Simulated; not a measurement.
# Magnetic order in a calculation of ZrNiF₆

ZrNiF₆ (space group Fm3̄m, No. 225). Collinear spins, PBEsol+U. Arrows show the moments; their direction in space is only a way to draw them. Other atoms are drawn small. Thin lines mark a cell that repeats in the calculation.

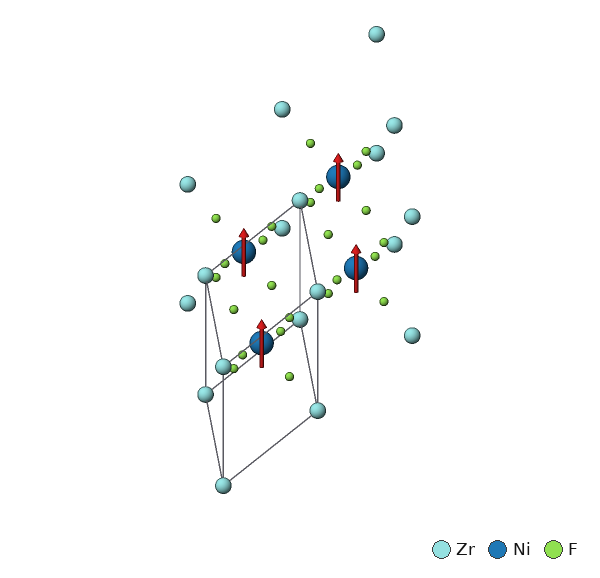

The Ni atoms carry 1.76 μB each, as the program attributes them to the atoms. The cell that ran holds one such atom, so the moments of all Ni atoms are parallel by construction. Whether this order is the lowest in energy takes runs of other orders to tell.

Measured cost: 2.9 s on 4 threads of Intel Xeon Platinum 8488C (Sapphire Rapids), shared host (SCF, PBEsol+U, spin-polarised, ZrNiF6, 8 atoms, k-mesh 6×6×6, cutoff 420 eV).
